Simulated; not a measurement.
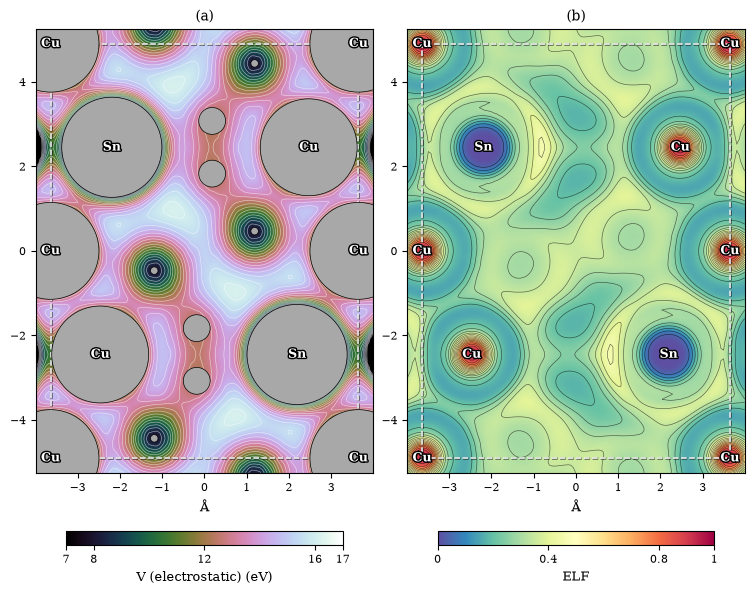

The picture shows: Cu$_{6}$Sn$_{5}$. (a) electrostatic potential (local pseudopotential plus Hartree) felt by an electron; (b) electron localisation function on the (100) plane of the conventional cell. Grey discs cover the atomic cores in the potential map.

Space group C2/c; computed without spin polarisation.

Level of theory: DFT r2SCAN, scalar-relativistic, plane waves, PAW.

Core electrons are frozen (PAW), and the valence fields are smoothed inside the atomic spheres.

The calculation's input:

```
crystal:
  lattice:
    - [5.518, -3.644, 0.0]
    - [5.518, 3.644, 0.0]
    - [-1.5072309518, 0.0, 9.7248925885]
  atoms:
    - { symbol: Cu, position: [0.6, 0.6, 0.2] }
    - { symbol: Cu, position: [0.4, 0.4, 0.3] }
    - { symbol: Cu, position: [0.4, 0.4, 0.8] }
    - { symbol: Cu, position: [0.6, 0.6, 0.7] }
    - { symbol: Cu, position: [0.7931, 0.8069, 0.6] }
    - { symbol: Cu, position: [0.1931, 0.2069, 0.9] }
    - { symbol: Cu, position: [0.2069, 0.1931, 0.4] }
    - { symbol: Cu, position: [0.8069, 0.7931, 0.1] }
    - { symbol: Cu, position: [0.0, 0.0, 0.0] }
    - { symbol: Cu, position: [0.0, 0.0, 0.5] }
    - { symbol: Cu, position: [0.8333, 0.1667, 0.25] }
    - { symbol: Cu, position: [0.1667, 0.8333, 0.75] }
    - { symbol: Sn, position: [0.2333, 0.5667, 0.55] }
    - { symbol: Sn, position: [0.4333, 0.7667, 0.95] }
    - { symbol: Sn, position: [0.7667, 0.4333, 0.45] }
    - { symbol: Sn, position: [0.5667, 0.2333, 0.05] }
    - { symbol: Sn, position: [0.6333, 0.9667, 0.35] }
    - { symbol: Sn, position: [0.0333, 0.3667, 0.15] }
    - { symbol: Sn, position: [0.3667, 0.0333, 0.65] }
    - { symbol: Sn, position: [0.9667, 0.6333, 0.85] }
    - { symbol: Sn, position: [0.1667, 0.8333, 0.25] }
    - { symbol: Sn, position: [0.8333, 0.1667, 0.75] }
scf:
  occupations: { method: gaussian, width: 0.1 }
output:
  forces: true
  stress: true
  eigenvalues: true
  write_density: true
  write_potential: true
  elf: true
  volumetric_format: npy
kpoints:
  mp_grid: { grid: [8, 8, 6] }
hamiltonian:
  xc: r2scan
relax:
  f_tol: 0.003
  max_steps: 60
  cell: { stress_tol: 0.02 }
```

Run with:

```sh
dft run input.yaml --threads 8 --pin off --max-ram 24576MiB --backend cpu --events-out ev --progress --plain --runs-dir out
```

Below, planes, directions and counts refer to the conventional cell (a = 11.00 Å, b = 7.28 Å, c = 9.81 Å, α = 90.00°, β = 98.59°, γ = 90.00°).

The fields are those of the relaxed geometry.

**What does the map show?**

- The section cuts through Cu and Sn sites.
- Cu–Cu (2.72 Å): the ELF is about 0.25 at the midpoint (no localised pair shows between them).
- The features right at Cu lie inside the PAW spheres, where the map follows smoothed inner orbitals and isn't to be read closely.
- Outside the cores the potential energy rises away from the atoms and is highest about 1.7 Å from the nearest atoms; its zero is arbitrary.

**Metal or insulator at this level of theory?**

It is metallic or semimetallic at this level of theory: no gap opens.

A run of the r2SCAN cell relaxation behind this (22 atoms in its input) took 21 min of wall time on 8 threads of Intel Xeon Platinum 8259CL (Skylake/Cascade Lake), with a peak memory of 11 GiB. The host was shared with other jobs. The program was a development build.
